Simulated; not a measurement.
GaSiH5: single-point calculation

GaSiH5, computed with RKS B3LYP-D4/def2-TZVPP.

The geometry is a minimum found at another level. The geometry comes from this level: PBE0-D4/def2-TZVP.

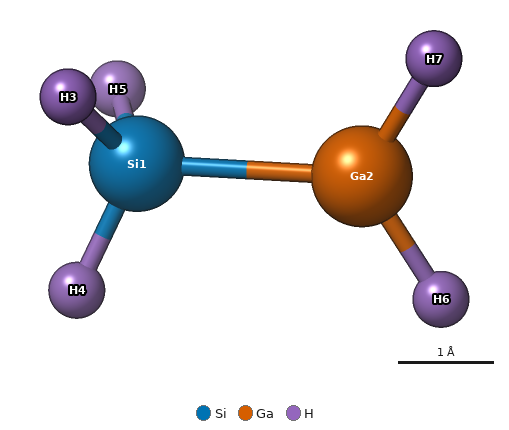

*The input geometry (ball-and-stick view, seen at a tilt; atoms are numbered from 1 in the order of the input). Sticks mark near contacts.*

Bond lengths as drawn: Ga–H 1.57 Å, Ga–Si 2.41 Å and H–Si 1.49 Å.

### Key numbers

```tsv
quantity	value
outcome	converged
total energy	−60339.0491 eV
mean-field energy	−60338.8609 eV
dispersion energy	−0.1883 eV
SCF solution under orbital rotations	stable
hardware	2 threads of Arm Neoverse V1, 95 GiB of memory available, shared host
wall time	2.6 s (CPU time 4.9 s)
peak memory	0.31 GiB
```

### Input
```yaml
crystal:
  periodic: [false, false, false]
  atoms:
    - {symbol: Si, position_ang: [-0.763878, -0.463451, -0.522305]}
    - {symbol: Ga, position_ang: [1.028729, 0.580383, 0.711101]}
    - {symbol: H, position_ang: [-1.981114, -0.631508, 0.319998]}
    - {symbol: H, position_ang: [-0.395473, -1.795338, -1.075560]}
    - {symbol: H, position_ang: [-1.134266, 0.416420, -1.669200]}
    - {symbol: H, position_ang: [2.521830, 0.111181, 0.556329]}
    - {symbol: H, position_ang: [0.724183, 1.782312, 1.679637]}
basis:
  gaussian: {orbitals: def2-TZVPP}
hamiltonian: {xc: {name: B3LYP}, dispersion: d4}
```

Launch command:
```bash
dft run in.yaml --threads 2 --pin off --events-out ev --progress --plain --max-ram 4352MiB
```

### What the program printed
```
Functional definition: B3LYP
  name "B3LYP"
  cite "Stephens, Devlin, Chabalowski & Frisch, J. Phys. Chem. 98, 11623 (1994) doi:10.1021/j100096a001"
  cite "Becke, Phys. Rev. A 38, 3098 (1988) doi:10.1103/PhysRevA.38.3098"
  cite "Lee, Yang & Parr, Phys. Rev. B 37, 785 (1988) doi:10.1103/PhysRevB.37.785"
  cite "Vosko, Wilk & Nusair, Can. J. Phys. 58, 1200 (1980) doi:10.1139/p80-159"
  parameter a0 = 0.2
  parameter ax = 0.72
  parameter ac = 0.81
  exchange = (1 - a0 - ax)*slater_x + ax*b88_x + a0*exact_x
  correlation = (1 - ac)*vwn_rpa_c + ac*lyp_c
989 factors; their error is unknown
mean field evaluation 1: about -60337.4309 eV, gradient 2.8e1 eV
mean field evaluation 2: about -60337.5506 eV, gradient 3.6e1 eV
mean field evaluation 4: about -60338.7059 eV, gradient 8.1e-1 eV
mean field evaluation 8: about -60338.8606 eV, gradient 1.2e-2 eV
mean field -60338.86060322 eV, -2217.4122280198 hartree, gradient 4.5e-5 eV, S^2 0.000000; 0 other end points of the search recorded, 0 dependent functions left out
reference -60338.86087440 eV, -2217.4122379855 hartree; 25, 25 occupied and 135, 135 virtual orbitals, 989 factors
Total energy: -60339.04913435 eV, -2217.4191564111 hartree
```
